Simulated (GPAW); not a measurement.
# A resonance of the S K edge of SiS2 (I-42d) against bond length

The cell was scaled uniformly, with the atoms at fixed fractional places, and the S K spectrum of atom 1 (2 Si at 2.13 Å (bent, 109°, site symmetry 2) at V × 1) was computed each time (GPAW, LDA, full core hole (charged cell), 6-atom cell with 5.4 Å between holes, 5×5×5 k points, dipole transitions, Gaussian full width 0.9 eV up to 4 eV, rising linearly to 3.5 eV at 25 eV). One of the maxima over 12 eV that can be followed through the series is drawn at random; its energy counts from each run's own zero, the lowest empty level, and is refined by a parabola through three grid points.

| volume | nearest distance R (Å) | maximum (eV) |
| --- | --- | --- |
| V × 0.94 | 2.087 | 17.52 |
| V × 0.97 | 2.109 | 17.20 |
| V × 1 | 2.131 | 16.92 |
| V × 1.09 | 2.193 | ? |

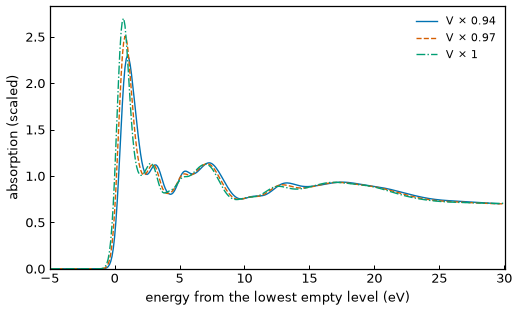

The spectra of the runs whose value is given.

Question: A scattering resonance should follow E = a + b/R². Fit this to the given rows and predict the maximum at V × 1.09.

With x = 1/R²: 0.22959, 0.22483 and 0.22021 Å⁻², mean 0.22488; the mean of E is 17.213 eV. Σ(x − x̄)(E − Ē) = 0.002815 and Σ(x − x̄)² = 4.4e-05, so b = 64.0 eV Å² and a = 17.213 − 64.0 × 0.22488 = 2.83 eV. The line passes the given rows within 0.01 eV. At R = 2.193 Å, x = 0.20793 and E = 16.13 eV. The run gives 16.64 eV: the extrapolation misses by -0.51 eV, against a total move of 0.88 eV over the series. The offset a shouldn't be read as the rule's energy origin: the zero itself moves with volume. Over so small a range of R any smooth trend fits this form. The holes are only 5.4 Å apart, so the shape is probably not converged with cell size; no larger cell was run here. The mesh is coarse (0.29 Å⁻¹ between points), so small maxima may be mesh ripples.

Wall times in the study that this comes from, which may hold more runs than are used here (GPAW, LDA, SiS2, 6 atoms, cutoff 430 eV), all on 2 MPI ranks of Arm Neoverse V1, shared host:

| run | k-mesh | spectrum's k-mesh | empty bands | core hole | wall time |
| --- | --- | --- | --- | --- | --- |
| SCF | 5×5×5 | – | – | – | 40 s |
| core-level spectrum | 4×4×4 | 5×5×5 | 79 | FCH | 3.5 min |
| core-level spectrum | 4×4×4 | 5×5×5 | 75 | FCH | 3.2 min |
| core-level spectrum | 4×4×4 | 5×5×5 | 77 | FCH | 3.4 min |
| core-level spectrum | 4×4×4 | 5×5×5 | 86 | FCH | 4.1 min |

[Hosts, paths, dates, database ids (printed as entryN), source tags and the programs' standing remarks are cut or masked in the printed files.]

[Lists of maxima count a maximum above −3 eV only where it reaches 4 % of the highest in the window and stands out from its surroundings by 2 % of it (1.5 % where it reaches 55 %); shoulders and weaker maxima are passed over, and of the rest the first, up to two pre-edge ones and the few strongest are named.]
